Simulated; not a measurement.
**CsFe2As2 (001): surface energy and levels**

This session takes CsFe2As2 and sets out to compute energy, relaxation and work function or band edges of the (001) face.

Program: an electronic-structure code. Level of theory: DFT LDA, scalar-relativistic, plane waves, PAW. These are calculated values, not measurements.

**1. The system as given**

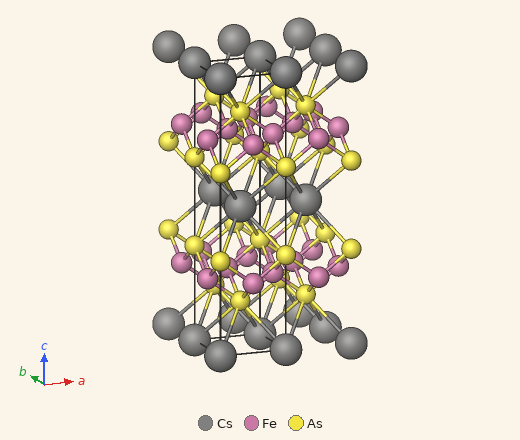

The starting structure, seen slightly off an axis (caesium grey, iron pink, arsenic yellow). 2×2×1 cells are drawn. Atoms on the faces are drawn again on the opposite ones. The cell drawn here is the conventional one.

As a file:

```
Cs Fe As
1.0
    -1.83584    1.83584    7.46029
     1.83584   -1.83584    7.46029
     1.83584    1.83584   -7.46029
Cs Fe As
1 2 2
Direct
  0.00000 0.00000 0.00000
  0.75000 0.25000 0.50000
  0.25000 0.75000 0.50000
  0.65901 0.65901 0.00000
  0.34099 0.34099 0.00000
```

It goes back to an entry of the Materials Project.

It is the result of an earlier relaxation at this level (volume 20.11 Å³/atom; gap on the mesh: none (metal), site moments up to 0.7 μB).

**2. The bulk in the cell of the plane**

File input.yaml:

```yaml
crystal:
  lattice:
    - [3.671682475, 0.0, 0.0]
    - [0.0, 3.671682475, 0.0]
    - [1.8358412375, -1.8358412375, 7.4602935654]
  atoms:
    - { symbol: Cs, position: [0.0, 0.0, 0.0] }
    - { symbol: Fe, position: [0.25, 0.25, 0.5], spin: 0.75 }
    - { symbol: Fe, position: [0.75, 0.75, 0.5], spin: 0.75 }
    - { symbol: As, position: [0.3409931201, 0.6590068799, 0.3180137597] }
    - { symbol: As, position: [0.6590068799, 0.3409931201, 0.6819862403] }
basis:
  ecutwfc: 420
kpoints:
  mp_grid: { grid: [10, 10, 5] }
hamiltonian:
  xc: lda
scf:
  occupations: { method: gaussian, width: 0.1 }
output:
  forces: true
  stress: true
  eigenvalues: true
  populations: true
magnetization:
  spin_polarized: true
```

Run with:

```bash
$ dft run input.yaml --threads 2 --pin off --max-ram 5120MiB --backend cpu --events-out ev --progress --plain --runs-dir out
```

The program printed (excerpt; [...] marks lines left out):

```text
Warning: crystal.symmetry: narrowed to the stabiliser of the k-point mesh — unitary ops 16 → 4; excluded 12 operations that carry a point of the 10×10×5 mesh (shift [0, 0, 0]) off the mesh (the run samples exactly the mesh kpoints.mp_grid names, as under crystal.symmetry.detect: false, [...]
Warning: RAYON_NUM_THREADS=2 ignored (pool sized by the plan → 2); use --threads N
[...]
Pseudopotentials: kind: paw
Pseudopotential: Cs, paw, valence charge 9, recommended cutoff 420 eV (normal), Cs.paw
Pseudopotential: Fe, paw, valence charge 16, recommended cutoff 420 eV (normal), Fe.paw
Pseudopotential: As, paw, valence charge 15, recommended cutoff 420 eV (normal), As.paw
Functional definition: SPW92
[...]
Crystal: 5 atoms, lattice volume = 100.574 Å³
Basis set: ecut = 420 eV, 1957 PW (Γ)
[...]
E sigma→0 (E₀):  -23894.052227 eV
Entropy (-TS):   -0.023273 eV (-4.655 meV/atom)
Fermi energy:    11.534739 eV
[...]
--- Forces (eV/Å), atoms counted from 1 ---
  atom   1  Cs     0.00000000    -0.00000000     0.00000000
  atom   2  Fe    -0.00005305    -0.00005305     0.00000000
  atom   3  Fe     0.00005305     0.00005305     0.00000000
  atom   4  As    -0.00009179     0.00009179     0.00375068
  atom   5  As     0.00009179    -0.00009179    -0.00375068
[...]
--- Stress (GPa, compression-positive) ---
        0.001195       0.000080      -0.000766
        0.000080       0.001195       0.000766
       -0.000767       0.000767      -0.020366
  P = ⅓ Tr σ = -0.0060 GPa (-0.060 kbar)
--- Band table (eV; the first three rows and the last of 282) ---
[...]
--- Löwdin populations: 5 sites ---
  site symbol       q [e]    m [muB]
     0     Cs      8.1878    -0.0083
     1     Fe     15.6852     0.7153
     2     Fe     15.6852     0.7153
     3     As     15.4200    -0.0936
     4     As     15.4200    -0.0936
  spilling = 0.008477 (of n_electrons = 71.000000)
```

Wall time 71 s (2 threads of Arm Neoverse V1, shared host); peak memory 1 GiB.

Bulk reference and slab share their plane, in-plane mesh and smearing. Its energy with the smearing taken to zero: -4778.8104 eV/atom.

**3. Cutting the (001) slab**

Miller indices refer to the conventional cell of the relaxed bulk, I4/mmm (No. 139): a = 3.672 Å, b = 3.672 Å, c = 14.921 Å, α = 90.00°, β = 90.00°, γ = 90.00°.

Cut from the relaxed bulk: a (001) slab, 12.5 Å thick as cut, with 15 Å of vacuum; its outer planes are Cs (top) and As (bottom).

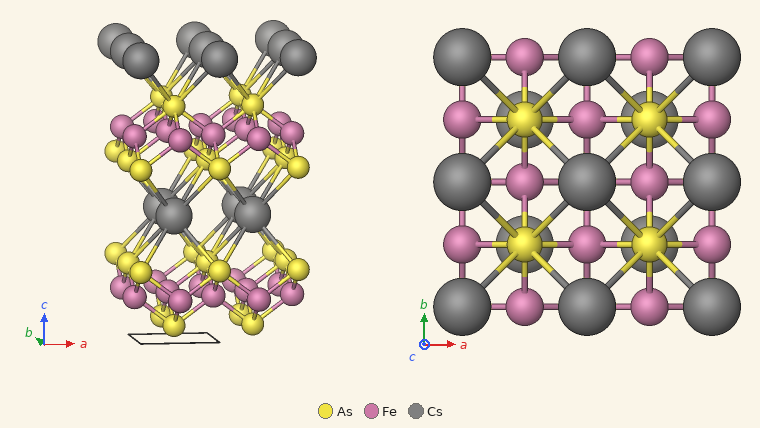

The slab as cut, seen from the side (left, normal up) and from above (right); arsenic yellow, iron pink, caesium grey. 2×2 surface cells are drawn, with atoms on the cell's edges repeated; the outline under the slab is one cell, and the vacuum is left out.

[end of part 1 of 3]
